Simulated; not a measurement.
# The vacancy V_B in BP (F-43m) at charge 0, part 2 of 2

One charge state (0) of a vacancy in BP (F-43m), run in a cell of 54 host atoms with 1 B taken out.

Plane-wave PAW DFT, r2SCAN; relaxation and single points of a defect supercell.

So far: The starting structure; Relaxing the atoms, r2SCAN.

## Step 2: Relaxing the atoms, r2SCAN (continued)

Level of this step: plane-wave PAW DFT, r2SCAN; relaxation of all atoms of a defect supercell.

Relaxation path:

```tsv
step	energy less that of the first step (eV)	largest force component (eV/Å)
1	0.0000	1.5766
2	-1.1147	0.8803
3	-1.4039	0.0880
4	-1.4010	0.1329
5	-1.4064	0.0063
```

Relaxation step 4 was tried and not accepted.

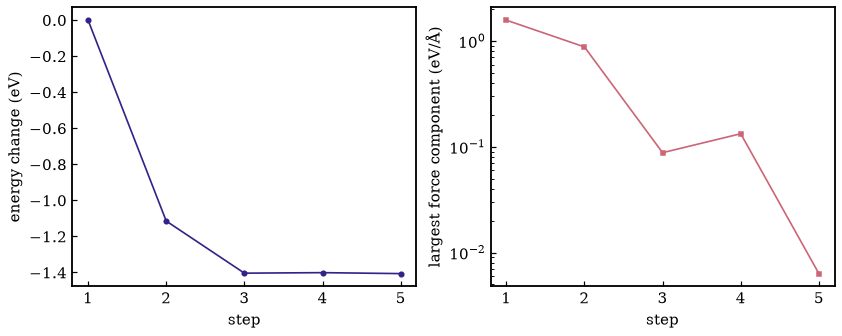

Energy and largest force along the relaxation.

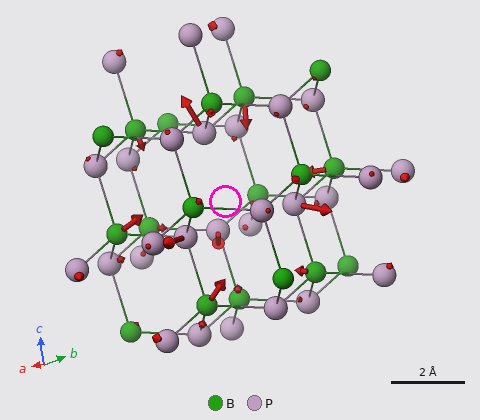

Displacements in the relaxation from the typed sites near the centre, exaggerated, the mean shift taken out; the longest in the cell stands for 0.04 Å. A ring marks the centre wherever it is empty.

The atoms that moved most (Å, from the sites as typed, ahead of the random displacement, the mean shift of all atoms taken out):

```tsv
atom	dx	dy	dz	length
P40	-0.004	0.027	0.026	0.038
P22	-0.014	-0.021	-0.020	0.032
P28	0.014	-0.010	0.025	0.031
P24	0.013	0.026	-0.008	0.030
B9	0.017	-0.009	-0.015	0.024
B5	0.016	-0.014	-0.010	0.024
B25	-0.014	-0.008	0.012	0.020
B35	-0.014	0.010	-0.008	0.019
```

The largest force component ends at 0.0063 eV/Å, within the tolerance of 0.02 eV/Å. The energy fell by 1.41 eV, counted from the randomly displaced start.

The atoms nearest to the centre after the run:

```tsv
atom	distance (Å)
P24	1.990
P28	1.994
P22	1.994
P40	2.000
B25	3.187
B5	3.188
B9	3.188
B35	3.190
B37	3.197
B50	3.199
B43	3.200
B52	3.201
B41	3.203
B45	3.205
B11	3.206
B29	3.206
```

## Step 3: Single point

This run also reports how far each state near the gap is spread, and the spin density at the nuclei.

The input, q0_M1.point/input.yaml:

```yaml
crystal:
  checkpoint: "../q0_M1.relax.run"
  host: checkpoint
basis:
  ecutwfc: 500
  xc_grid: 2
hamiltonian:
  xc: r2scan
kpoints:
  mp_grid: { grid: [2, 2, 2], shift: [0.5, 0.5, 0.5] }
magnetization:
  spin_polarized: true
  initial_magnetization: 1
  spin_locking: { lock_magnetization: hard }
scf:
  occupations: { method: fixed }
  max_iter: 80
output:
  forces: true
  eigenvalues: true
  charged_corrections:
    epsilon: 9.31
    static_epsilon: 9.42
    defect_position: [0.666667, 0.333333, 0.666667]
  eigenstates: { localisation: true }
  populations: true
  efg: {}
checkpoint:
  read: "../q0_M1.relax.run"
  write: "../q0_M1.point.run"
  compress: false
  write_wavefunctions: false
  write_every: 100000
```

Command:

```sh
dft run input.yaml --threads 4 --pin off --max-ram 7536MiB --backend cpu --events-out ev --progress --plain --runs-dir out
```

Numbers of over 12 decimals in the logs are rounded to 6 here.

The program printed:

```text
[...]
crystal.checkpoint: the structure is that of <dir>, a `relax` run, at its step 5: its result, under r2scan at a charge of 0 e; 53 atoms read, 0 with a starting moment; crystal.structure_sha256 for this input is
[...]
Crystal: 53 atoms, lattice volume = 630.197 Å³
Basis set: ecut = 500 eV, 16049 PW (Γ), exchange–correlation on 144×144×144 points (8 copies of the dense FFT grid, shifted against one another)
Bands: 160, of which v1, the nominal top of the filled ones, is band 107 counted from 1 (106 counted from 0)
Symmetry: 1 space group operations
[...]
k-points: 4 of 8 (time reversal used)
[...]
Stability of the state it starts from, as read at its close in the collinear treatment: not read, because the mixer in use, unlike msr1, does not test its closes by its own steps (another_mixer); its run was given moments
Starting moments: Σ|m| = 1 μB on 53 of 53 sites; this step starts from the density that it was given
[...]
SCF iter   1: F=—  HF=-24589.842388 eV  |F-HF|=—  |Δ(HF+E_count)|=         —  Δρ=2.15e-7 (↑2.15e-7 ↓2.11e-7)  dr2=1.01e-9  dr2_τ=6.60e-12  dr2_m=1.67e-11  M=1.000 μB ∫|m|=1.126 μB  β_m=1.20  ethr=1.50e-12  ⟨swp⟩=3.5  Hψ=3002  notcnv=0
[...]
SCF iter   2: F=-24589.842388 eV  HF=-24589.842388 eV  |F-HF|=2.04e-10  |Δ(HF+E_count)|=  2.73e-10  Δρ=1.64e-7 (↑1.64e-7 ↓1.58e-7)  dr2=6.25e-10  dr2_τ=3.54e-12  dr2_m=4.52e-12  M=1.000 μB ∫|m|=1.126 μB  ethr=1.00e-12  ⟨swp⟩=2.0  Hψ=1346  notcnv=0
SCF 1 converged in 2 iterations: F = -24589.842388 eV  dr2 = 6.25e-10
[...]
this state was not tested for a lower state beside it, because the mixer in use, unlike msr1, does not test its closes by its own steps (another_mixer; see scf.mixing.algorithm and scf.lower_state_search)
SCF converged after 2 iterations
Magnetization: 1.0000 μB (107.0000 up, 106.0000 down)
Absolute magnetization: 1.1286 μB (∫|ρ↑−ρ↓|, with the PAW one-centre terms)
[...]
Per-site moments (μB) at R_I (Å): [(-1.4967146429223148e-5, 0.809669), (0.00515751, 0.807944), (-0.000487058, 0.809738), [... 50 left out ...]
Free energy (F): -24589.842388 eV
[...]
Internal energy: -24589.842388 eV  (E = F + TS)
E sigma→0 (E₀):  -24589.842388 eV
Fermi energy:    9.668889 (↑ 9.668889, ↓ 9.560844) eV
[...]
--- Forces (eV/Å), atoms counted from 1 ---
  atom   1  B      0.00030939    -0.00059236    -0.00045420
  atom   2  P      0.00199530     0.00051066    -0.00224789
  [... 2 atoms left out ...]
  atom   5  B     -0.00036998     0.00035966     0.00017354
  [... 3 atoms left out ...]
  atom   9  B      0.00035573     0.00021864     0.00037436
  [... 12 atoms left out ...]
  atom  22  P      0.00045023     0.00356238    -0.00090860
  [... 1 atom left out ...]
  atom  24  P      0.00354874     0.00022774    -0.00632439
  atom  25  B     -0.00306109     0.00124017     0.00272084
  [... 2 atoms left out ...]
  atom  28  P     -0.00127775     0.00336133    -0.00067735
  [... 6 atoms left out ...]
  atom  35  B      0.00091394    -0.00110480     0.00067992
  [... 1 atom left out ...]
  atom  37  B     -0.00224849    -0.00160817     0.00219887
  [... 2 atoms left out ...]
  atom  40  P     -0.00048599    -0.00042044     0.00246120
  [... 9 atoms left out ...]
  atom  50  B      0.00119788    -0.00192697     0.00167319
  [... 3 atoms left out ...]
  max |Σ_I F_I| component: 1.08e-3 eV/Å
--- PAW observables at the nuclei: V_zz in 10²¹ V/m², potentials from the cell's mean, atoms counted from 1 ---
  [... 8 lines on atoms farther from the defect left out ...]
  atom   5  B  V_zz =    +0.399212   η = 0.1062   by run symmetry: allowed
            electrostatic potential = -325.484657 V   contact ρ = 484.830087 e/Å³   contact ρ_s (e/Å³): all electrons +0.006754, valence +0.009275
  [... 6 lines on atoms farther from the defect left out ...]
  atom   9  B  V_zz =    +0.405914   η = 0.0952   by run symmetry: allowed
[...]
atom  22  P  V_zz =    -1.203993   η = 0.0604   by run symmetry: allowed
[...]
atom  24  P  V_zz =    +2.397138   η = 0.3108   by run symmetry: allowed
[...]
atom  25  B  V_zz =    +0.379395   η = 0.0793   by run symmetry: allowed
[...]
atom  28  P  V_zz =    +2.307069   η = 0.3156   by run symmetry: allowed
[...]
atom  35  B  V_zz =    +0.371347   η = 0.0906   by run symmetry: allowed
[...]
atom  37  B  V_zz =    +0.276079   η = 0.3015   by run symmetry: allowed
[...]
atom  40  P  V_zz =    +3.806070   η = 0.2120   by run symmetry: allowed
[...]
atom  50  B  V_zz =    +0.275722   η = 0.2973   by run symmetry: allowed
[...]
--- Band table (eV; the first three rows and the last of 8) ---
[...]
[... further k-points left out ...]
--- Löwdin populations: 53 sites ---
  site symbol       q [e]    m [muB]
     0      B      3.6877     0.0001
     1      P      4.2392     0.0109
  [... 2 atoms left out ...]
     4      B      3.6725     0.0057
  [... 3 atoms left out ...]
     8      B      3.6719     0.0051
  [... 12 atoms left out ...]
    21      P      4.5313     0.4053
  [... 1 atom left out ...]
    23      P      4.4788     0.1677
    24      B      3.6705    -0.0052
  [... 2 atoms left out ...]
    27      P      4.4794     0.1761
  [... 6 atoms left out ...]
    34      B      3.6711    -0.0050
  [... 1 atom left out ...]
    36      B      3.6775     0.0077
  [... 2 atoms left out ...]
    39      P      4.4513    -0.0065
  [... 9 atoms left out ...]
    49      B      3.6775     0.0071
  [... 3 atoms left out ...]
  spilling = 0.008530 (of n_electrons = 213.000000)
```

Elapsed: 47 s, on 4 threads of Arm Neoverse V2, shared host; peak memory 2.8 GiB; 3 min of CPU time.

From eigenstates.tsv, first k-point; energies on the run's zero. The participation number counts the atoms that a state is spread over, of 53; bands count from 0.

```tsv
spin	band	energy (eV)	occupation	participation	largest share on	share
down	100	7.764	1.00	44.7	P46	0.04
down	101	7.766	1.00	44.4	P22	0.03
down	102	7.838	1.00	44.8	P47	0.04
down	103	8.490	1.00	42.0	P40	0.05
down	104	8.506	1.00	42.8	P28	0.04
down	105	9.561	1.00	6.0	P22	0.38
down	106	9.874	0.00	10.6	P40	0.25
down	107	9.970	0.00	8.7	P28	0.23
down	108	10.998	0.00	51.2	P44	0.03
down	109	11.001	0.00	51.4	P12	0.03
down	110	11.031	0.00	50.7	P14	0.03
up	101	7.747	1.00	44.7	P30	0.04
up	102	7.786	1.00	42.1	P22	0.04
up	103	8.448	1.00	40.2	P28	0.05
up	104	8.468	1.00	41.1	P40	0.06
up	105	8.976	1.00	7.3	P22	0.34
up	106	9.669	1.00	9.8	P28	0.21
up	107	9.784	0.00	9.1	P40	0.29
up	108	10.978	0.00	51.6	P12	0.03
up	109	10.983	0.00	51.5	P53	0.03
up	110	11.003	0.00	51.1	P8	0.03
up	111	11.276	0.00	48.2	P26	0.03
```

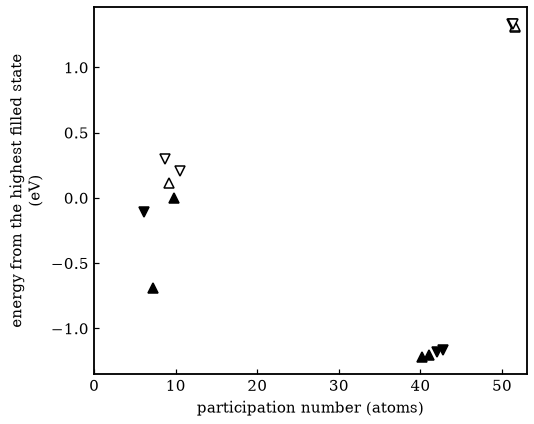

States next to the filling edge at the first k-point: energy against spread. Filled marks are occupied, open marks empty; triangles up and down are the spins.

Löwdin populations of the atoms near the centre, and their excess over far atoms of the same element, which can also hold differences between inequivalent host sites (the log counts sites from 0):

```tsv
atom	distance from the centre (Å)	electrons	excess
P24	1.99	4.479	0.242
P28	1.99	4.479	0.242
P22	1.99	4.531	0.294
P40	2.00	4.451	0.214
B25	3.19	3.671	-0.017
B5	3.19	3.672	-0.015
B9	3.19	3.672	-0.016
B35	3.19	3.671	-0.017
```

The largest moments in the atoms' spheres: P22 0.13, P28 0.06, P24 0.06, P34 0.02, P20 0.02, B52 0.01 μB.

Contact couplings A = (2/3) μ0 ge μB gN μN ρs / (2S h), for each element's most abundant magnetic isotope:

```tsv
atom	isotope	distance from the centre (Å)	contact spin density (e/Å³)	A (MHz)
P22	31P	1.99	1.94	521.9
P28	31P	1.99	0.922	247.4
P24	31P	1.99	0.880	236.3
P34	31P	4.94	0.183	49.0
P20	31P	4.94	0.180	48.3
P4	31P	4.94	0.118	31.7
P32	31P	4.94	0.0716	19.2
P6	31P	3.76	0.0453	12.2
P10	31P	3.76	0.0452	12.1
P16	31P	4.94	0.0379	10.2
```

From the caveats of place-levels on the r2SCAN run of this state at a 2×2×2 shifted mesh, each cut to its opening words:

- charge 0 (1 μB): its alignment with the host at atomic sites is doubtful: the mean over the far sites moves by -0.0604 eV from their farther parts to their nearer, more than [...]
- charge 0 (1 μB): filled levels lie above empty ones at the fixed electron count
- charge 0 (1 μB): flagged: stability check not made

## Step 4: Summary of results

```json
{"charge": "0", "total moment": "1.00 μB, locked in the input", "energy gained in the first finished relaxation of this state as set up": "1.41 eV, from the randomly displaced start", "largest displacement from the ideal sites": "0.04 Å", "atoms nearest to the centre": "P 1.99, P 1.99, P 1.99, P 2.00, B 3.19, B 3.19, B 3.19, B 3.19, B 3.20, B 3.20, B 3.20, B 3.20, B 3.20, B 3.20 Å", "states at the filling edge": "highest filled above lowest empty"}
```

What this shows: At charge 0 the cell relaxes by 1.41 eV from its start (a figure that depends in part on that start) in its first finished relaxation; after the last one (r2SCAN) atoms stand up to 0.04 Å from the ideal sites. place-levels (r2SCAN) holds charge 0 at 1 μB (lowest) and 3 μB (0.33 eV over the lowest), and puts (+1/0) at 0.25 eV and (0/−1) at 0.71 eV above the valence top, with a gap of 1.41 eV. The energy fell by 1.406 eV from the randomly displaced start; against the sites as typed, P40 ends farthest off, by 0.04 Å, once the mean shift is taken out. Under r2SCAN at a 2×2×2 shifted mesh, the highest filled level lies above the lowest empty one, over k-points or spin channels, which fixed occupations don't describe. Limits: r2SCAN makes the gap too small and tends to spread out bound carriers.

[Logs are printed without paths, hosts, clocks, repeated set-up lines and the standing remarks that a program may print on its own settings, such as how far it seeks lower states.]

[Hosts, paths, dates, database ids (printed as entryN), source tags and the programs' standing remarks are cut or masked in the printed files.]

[A defect's name tells the site on which it was built; relaxed atoms can leave that site.]

[For some hosts the program warned that the k-mesh of the response run may be too coarse for force constants and the static dielectric constant; such warnings are not shown here.]
